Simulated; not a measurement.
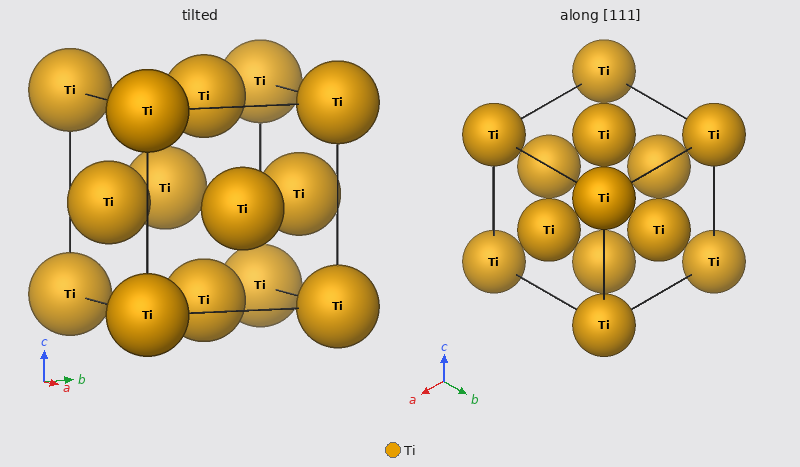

Spheres-only drawing of the structure, looking slightly off an axis and along [111]. The conventional unit cell is drawn as a box. Cell: a = 4.060 Å, b = 4.060 Å, c = 4.060 Å, α = 90.00°, β = 90.00°, γ = 90.00°.

What can be read from this drawing?

The element is titanium. Its lattice is face-centred cubic, its space group Fm-3m (No. 225). The prototype is face-centred cubic (Cu type). The cell holds four atoms. The coordination shell of Ti holds twelve Ti in a cuboctahedral arrangement at about 2.9 Å.

The structure was taken from a structure as deposited in the Crystallography Open Database. Earlier steps of the study may have refined or changed the cell and positions. It was set up as input for a calculation with the program.

Cost: the PBE single point behind this was stopped at its time limit after 45 s of wall time on one thread (processor not recorded). The program was a development build.
